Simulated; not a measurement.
# Magnetic state of MnF3 from several starts, part 2 of 2

Wanted: the moments of MnF3 and the energy of each order that was tried.

Plane-wave spin-polarised DFT; first run at LDA with U = 3.2 eV on Mn d; each input names its own settings.

So far, largest site moment (μB): step 2 (start 1: ferro ++) 3.31; step 3 (order 2, typed as antiferro q=(1/2,1/2,1/2) +−+−) 3.30.

**4. Start 3: antiferro +−**

Level of this step: LDA with U = 3.2 eV on Mn d; plane-wave spin-polarised DFT, collinear, default PAW files, self-consistent single point.

A self-consistent run from these starting moments shows which magnetic state they lead to.

The shells start from the occupation matrices of the lowest run so far, in the hope that the orders share one orbital state.

The input, input.yaml:

```yaml
crystal:
  lattice:
    - [5.403362, 0.0, 0.0]
    - [0.0, 5.595392, 0.0]
    - [0.0, 0.0, 3.871361]
  atoms:
    - { symbol: Mn, position: [0.5, 0.0, 0.5], spin: 4.5 }
    - { symbol: Mn, position: [0.0, 0.5, 0.5], spin: -4.5 }
    - { symbol: F, position: [0.5, 0.0, 0.0] }
    - { symbol: F, position: [0.280777, 0.310064, 0.5] }
    - { symbol: F, position: [0.219223, 0.810064, 0.5] }
    - { symbol: F, position: [0.0, 0.5, 0.0] }
    - { symbol: F, position: [0.780777, 0.189936, 0.5] }
    - { symbol: F, position: [0.719223, 0.689936, 0.5] }
magnetization:
  spin_polarized: true
kpoints:
  mp_grid: { grid: [6, 6, 8] }
hamiltonian:
  xc: lda
  hubbard:
    occupation_matrices:
      a0_more:
        matrix:
          - [0.6992, 0.0, 0.0, 0.0706, 0.2134]
          - [0.0, 0.9956, -0.0008, 0.0, 0.0]
          - [0.0, -0.0008, 0.9961, 0.0, 0.0]
          - [0.0706, 0.0, 0.0, 0.9639, -0.0873]
          - [0.2134, 0.0, 0.0, -0.0873, 0.752]
      a0_less:
        matrix:
          - [0.1723, 0.0, 0.0, -0.012, -0.0412]
          - [0.0, 0.0852, 0.0187, 0.0, 0.0]
          - [0.0, 0.0187, 0.0722, 0.0, 0.0]
          - [-0.012, 0.0, 0.0, 0.0859, 0.023]
          - [-0.0412, 0.0, 0.0, 0.023, 0.1626]
      a1_more:
        matrix:
          - [0.6992, 0.0, 0.0, 0.0706, -0.2134]
          - [0.0, 0.9956, 0.0008, 0.0, 0.0]
          - [0.0, 0.0008, 0.9961, 0.0, 0.0]
          - [0.0706, 0.0, 0.0, 0.9639, 0.0873]
          - [-0.2134, 0.0, 0.0, 0.0873, 0.752]
      a1_less:
        matrix:
          - [0.1723, 0.0, 0.0, -0.012, 0.0412]
          - [0.0, 0.0852, -0.0187, 0.0, 0.0]
          - [0.0, -0.0187, 0.0722, 0.0, 0.0]
          - [-0.012, 0.0, 0.0, 0.0859, -0.023]
          - [0.0412, 0.0, 0.0, -0.023, 0.1626]
    sites:
      - { site: 0, l: d, u_eff: 3.2, starting_ns: [{ spin: up, occupation_matrix: a0_more }, { spin: down, occupation_matrix: a0_less }] }
      - { site: 1, l: d, u_eff: 3.2, starting_ns: [{ spin: up, occupation_matrix: a1_less }, { spin: down, occupation_matrix: a1_more }] }
    projectors: ortho-atomic
scf:
  occupations: { method: fermi_dirac, width: 0.1 }
  lower_state_search: "off"
checkpoint:
  write: ground.run
  compress: false
  write_wavefunctions: false
  write_every: 100000
```

Run with:

```
$ dft run input.yaml --threads 4 --pin off --max-ram 8192MiB --backend cpu --events-out ev --progress --plain --runs-dir out
```

Numbers of over 12 decimals in the logs are rounded to 6 here.

Output:

```text
[...]
Crystal: 8 atoms, lattice volume = 117.046 Å³
Basis set: ecut = 420 eV, 2305 PW (Γ)
Bands: 49, of which v1, the nominal top of the filled ones, is band 36 counted from 1 (35 counted from 0)
Symmetry: 4 space group operations
[...]
k-points: 100 of 288
[...]
Starting moments: Σ|m| = 9 μB on 2 of 8 sites
[...]
Free energy (F): -12443.344357 eV
[...]
Internal energy: -12443.340222 eV  (E = F + TS)
E sigma→0 (E₀):  -12443.342290 eV
Entropy (-TS):   -0.004136 eV (-0.517 meV/atom)
Fermi energy:    1.731178 eV
[...]
--- Specified on-site occupations, and those of the state reported ---
  electrons in the specified blocks: 9.9700 specified, 9.9611 found
[...]
Occupation matrices written to <dir>
[key lines of the parts left out:]
SCF converged after 13 iterations
Magnetization: -0.0000 μB (36.0000 up, 36.0000 down)
```

The job ended after 26 s (4 threads of Arm Neoverse V1, shared host; peak memory 1.2 GiB; 97 s of CPU time).

Site moment by atom:

| atom | site moment (μB) |
| --- | --- |
| Mn1 | 3.24 |
| Mn2 | -3.24 |
| F3 | 0.03 |
| F4 | 0.02 |
| F5 | -0.02 |
| F6 | -0.03 |
| F7 | -0.02 |
| F8 | 0.02 |

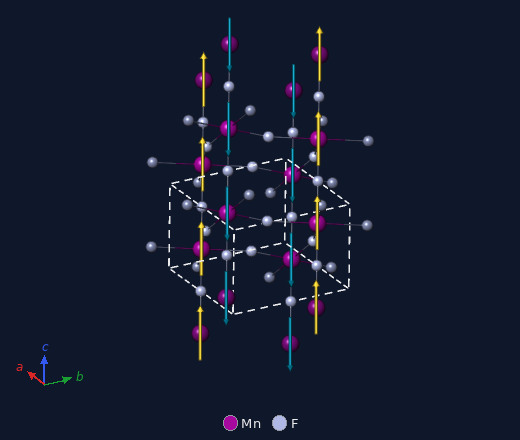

Site moment as arrows, the longest 3.24 μB. Up and down stand for the sign. Arrows give size and sign along the axis of quantisation, drawn up and down the page. The two directions have two colours. 1×1×2 cells are drawn. Some periodic images of atoms are drawn too.

The run ends antiferromagnetic, with moments up to 3.24 μB, 21.3 meV an atom above the first run in free energy.

**5. Order 4, typed as antiferro q=(1/2,0,0) +−+−**

A self-consistent run from these starting moments shows which magnetic state they lead to.

To compare like with like, the orbital state of the lowest run so far is carried over.

This order needs a doubled cell of 16 atoms.

Edit input.yaml of step 4 so:

```diff
@@ -2,3 +2,3 @@
   lattice:
-    - [5.403362, 0.0, 0.0]
+    - [10.806724, 0.0, 0.0]
     - [0.0, 5.595392, 0.0]
@@ -6,10 +6,18 @@
   atoms:
-    - { symbol: Mn, position: [0.5, 0.0, 0.5], spin: 4.5 }
-    - { symbol: Mn, position: [0.0, 0.5, 0.5], spin: -4.5 }
-    - { symbol: F, position: [0.5, 0.0, 0.0] }
-    - { symbol: F, position: [0.280777, 0.310064, 0.5] }
-    - { symbol: F, position: [0.219223, 0.810064, 0.5] }
+    - { symbol: Mn, position: [0.25, 0.0, 0.5], spin: 4.5 }
+    - { symbol: Mn, position: [0.75, 0.0, 0.5], spin: -4.5 }
+    - { symbol: Mn, position: [0.0, 0.5, 0.5], spin: 4.5 }
+    - { symbol: Mn, position: [0.5, 0.5, 0.5], spin: -4.5 }
+    - { symbol: F, position: [0.25, 0.0, 0.0] }
+    - { symbol: F, position: [0.75, 0.0, 0.0] }
+    - { symbol: F, position: [0.1403885, 0.310064, 0.5] }
+    - { symbol: F, position: [0.6403885, 0.310064, 0.5] }
+    - { symbol: F, position: [0.1096115, 0.810064, 0.5] }
+    - { symbol: F, position: [0.6096115, 0.810064, 0.5] }
     - { symbol: F, position: [0.0, 0.5, 0.0] }
-    - { symbol: F, position: [0.780777, 0.189936, 0.5] }
-    - { symbol: F, position: [0.719223, 0.689936, 0.5] }
+    - { symbol: F, position: [0.5, 0.5, 0.0] }
+    - { symbol: F, position: [0.3903885, 0.189936, 0.5] }
+    - { symbol: F, position: [0.8903885, 0.189936, 0.5] }
+    - { symbol: F, position: [0.3596115, 0.689936, 0.5] }
+    - { symbol: F, position: [0.8596115, 0.689936, 0.5] }
 magnetization:
@@ -17,3 +25,3 @@
 kpoints:
-  mp_grid: { grid: [6, 6, 8] }
+  mp_grid: { grid: [3, 6, 8] }
 hamiltonian:
@@ -52,3 +60,5 @@
       - { site: 0, l: d, u_eff: 3.2, starting_ns: [{ spin: up, occupation_matrix: a0_more }, { spin: down, occupation_matrix: a0_less }] }
-      - { site: 1, l: d, u_eff: 3.2, starting_ns: [{ spin: up, occupation_matrix: a1_less }, { spin: down, occupation_matrix: a1_more }] }
+      - { site: 1, l: d, u_eff: 3.2, starting_ns: [{ spin: up, occupation_matrix: a0_less }, { spin: down, occupation_matrix: a0_more }] }
+      - { site: 2, l: d, u_eff: 3.2, starting_ns: [{ spin: up, occupation_matrix: a1_more }, { spin: down, occupation_matrix: a1_less }] }
+      - { site: 3, l: d, u_eff: 3.2, starting_ns: [{ spin: up, occupation_matrix: a1_less }, { spin: down, occupation_matrix: a1_more }] }
     projectors: ortho-atomic
```

Output:

```text
[...]
Crystal: 16 atoms, lattice volume = 234.093 Å³
Basis set: ecut = 420 eV, 4599 PW (Γ)
Bands: 98, of which v1, the nominal top of the filled ones, is band 72 counted from 1 (71 counted from 0)
Symmetry: 4 space group operations
[...]
k-points: 40 of 144 (time reversal used)
[...]
Starting moments: Σ|m| = 18 μB on 4 of 16 sites
[...]
Free energy (F): -24886.866318 eV
[...]
Internal energy: -24886.839956 eV  (E = F + TS)
E sigma→0 (E₀):  -24886.853137 eV
Entropy (-TS):   -0.026363 eV (-1.648 meV/atom)
Fermi energy:    1.679641 eV
[...]
--- Specified on-site occupations, and those of the state reported ---
  electrons in the specified blocks: 19.9400 specified, 19.9319 found
[...]
Occupation matrices written to <dir>
[key lines of the parts left out:]
SCF converged after 15 iterations
Magnetization: -0.0000 μB (72.0000 up, 72.0000 down)
```

It took 94 s on 4 threads; peak memory 1.9 GiB; 6.2 min of CPU time.

The run ends antiferromagnetic, with moments up to 3.27 μB, 10.2 meV an atom above the first run in free energy.

**6. Order 5, typed as antiferro q=(0,0,1/2) +−+−**

To compare like with like, the orbital state of the lowest run so far is carried over.

This order needs a doubled cell of 16 atoms.

This run holds the same structure in another cell (a 10.807 → 5.403 Å, c 3.871 → 7.743 Å).

input.yaml, the sections that differ from step 5:

```yaml
crystal:
  lattice:
    - [5.403362, 0.0, 0.0]
    - [0.0, 5.595392, 0.0]
    - [0.0, 0.0, 7.742722]
  atoms:
    - { symbol: Mn, position: [0.5, 0.0, 0.25], spin: 4.5 }
    - { symbol: Mn, position: [0.5, 0.0, 0.75], spin: -4.5 }
    - { symbol: Mn, position: [0.0, 0.5, 0.25], spin: 4.5 }
    - { symbol: Mn, position: [0.0, 0.5, 0.75], spin: -4.5 }
    - { symbol: F, position: [0.5, 0.0, 0.0] }
    - { symbol: F, position: [0.5, 0.0, 0.5] }
    - { symbol: F, position: [0.280777, 0.310064, 0.25] }
    - { symbol: F, position: [0.280777, 0.310064, 0.75] }
    - { symbol: F, position: [0.219223, 0.810064, 0.25] }
    - { symbol: F, position: [0.219223, 0.810064, 0.75] }
    - { symbol: F, position: [0.0, 0.5, 0.0] }
    - { symbol: F, position: [0.0, 0.5, 0.5] }
    - { symbol: F, position: [0.780777, 0.189936, 0.25] }
    - { symbol: F, position: [0.780777, 0.189936, 0.75] }
    - { symbol: F, position: [0.719223, 0.689936, 0.25] }
    - { symbol: F, position: [0.719223, 0.689936, 0.75] }
kpoints:
  mp_grid: { grid: [6, 6, 4] }
# magnetization, hamiltonian, scf, checkpoint: as in step 5
```

Output:

```text
[...]
Crystal: 16 atoms, lattice volume = 234.093 Å³
Basis set: ecut = 420 eV, 4561 PW (Γ)
Bands: 98, of which v1, the nominal top of the filled ones, is band 72 counted from 1 (71 counted from 0)
Symmetry: 8 space group operations
[...]
k-points: 48 of 144
[...]
Starting moments: Σ|m| = 18 μB on 4 of 16 sites
[...]
Free energy (F): -24886.954775 eV
[...]
Internal energy: -24886.952762 eV  (E = F + TS)
E sigma→0 (E₀):  -24886.953769 eV
Entropy (-TS):   -0.002013 eV (-0.126 meV/atom)
Fermi energy:    1.815273 eV
[...]
--- Specified on-site occupations, and those of the state reported ---
  electrons in the specified blocks: 19.9400 specified, 19.9366 found
[...]
Occupation matrices written to <dir>
[key lines of the parts left out:]
SCF converged after 13 iterations
Magnetization: 0.0000 μB (72.0000 up, 72.0000 down)
```

Wall time 33 s (4 threads); peak memory 2.1 GiB.

The run ends antiferromagnetic, with moments up to 3.28 μB, 4.63 meV an atom above the first run in free energy.

**7. The states side by side**

Lowest of the starts tried; no proof of the ground state. Ranking, by row:

| typed order | final state | order kept | energy over the lowest (meV an atom) | energy (meV a magnetic atom) | largest moment (μB) | net moment (μB a cell) | atoms |
| --- | --- | --- | --- | --- | --- | --- | --- |
| ferro ++ | ferromagnetic | yes | 0 | 0 | 3.305 | 8 | 8 |
| antiferro q=(0,0,1/2) +-+- | antiferromagnetic | yes | 4.628 | 18.51 | 3.279 | 0 | 16 |
| antiferro q=(1/2,0,0) +-+- | antiferromagnetic | yes | 10.16 | 40.63 | 3.274 | 0 | 16 |
| antiferro q=(1/2,1/2,1/2) +-+- | antiferromagnetic | yes | 16.79 | 67.16 | 3.296 | 0 | 16 |
| antiferro +- | antiferromagnetic | yes | 21.26 | 85.03 | 3.244 | 0 | 8 |

**8. Check by the couplings**

Couplings from a run on the lowest state (constrained moments), the nearest shells, then any above a tenth of the largest J:

| pair | distance (Å) | mean J (meV) | range within the shell (meV) |
| --- | --- | --- | --- |
| Mn–Mn | 3.87 | 6.06 | 0 |
| Mn–Mn | 3.89 | 10.2 | 0 |
| Mn–Mn | 5.40 | -0.0536 | 0 |
| Mn–Mn | 5.49 | -0.00698 | 0 |
| Mn–Mn | 5.60 | -0.0685 | 0 |
| Mn–Mn | 6.65 | 0.00119 | 0 |
| Mn–Mn | 6.80 | 0.003 | 0 |
| Mn–Mn | 7.74 | 0.316 | 0 |

With E = −Σ J e·e over ordered pairs, summed pair by pair out to 11.73 Å, the orders cost (meV a magnetic atom):

| typed order | self-consistent | from the couplings |
| --- | --- | --- |
| ferro ++ | 0.0 | 0.0 |
| antiferro q=(0,0,1/2) +-+- | 18.5 | 24.4 |
| antiferro q=(1/2,0,0) +-+- | 40.6 | 40.1 |
| antiferro q=(1/2,1/2,1/2) +-+- | 67.2 | 64.4 |
| antiferro +- | 85.0 | 80.9 |

**9. Summary of results**

```json
{
  "lowest state found": "ferromagnetic (typed ferro ++)",
  "largest site moment in that state": "3.31 μB",
  "net moment a cell in that state": "8 μB",
  "next state": "antiferromagnetic, 18.5 meV a magnetic atom higher"
}
```

**Reading.** Of the runs that finished, the ferromagnetic state from the start «ferro ++» lies lowest, with moments up to 3.31 μB, 19 meV a magnetic atom below the next, an antiferromagnetic state. The moments on Mn change by no more than 4 % between the orders, so they keep their size. The couplings rank the orders as the self-consistent runs do; the largest miss is 5.87 meV, on an order at 18.5 meV. These are free energies at a smearing of 0.1 eV; extrapolated to zero width the step to the next state is 13.5 meV a magnetic atom.

To bear in mind: The k meshes of the cells are not all equivalent, which blurs small differences. Only free energies at a smearing of 0.1 eV are compared; with states at the Fermi level the differences shift at zero width. Only 5 distinct collinear end states were compared; further patterns, canted and longer-period orders are not in the ranking. The cell is a computed entry of a database, at its computed volume; whether it is the phase that this substance takes at low temperature was not checked, so the results belong to this structure alone. This state has no gap, for one spin at least. Whether the real crystal is a metal was not checked: correlation or a distortion that this level or cell lacks can open a gap in such compounds, and a U can create order in a metal.

[Logs and program files are shortened in this print: banners, set-up blocks, solver, clock and traceback lines can be left out without a mark of their own.]

[Logs are printed without paths, hosts, clocks, repeated set-up lines and the standing remarks that a program may print on its own settings, such as how far it seeks lower states.]

[Hosts, paths, dates, database ids (printed as entryN), source tags and the programs' standing remarks are cut or masked in the printed files.]

[Where a cell is said to come from a database of computed structures, the database is the Materials Project.]
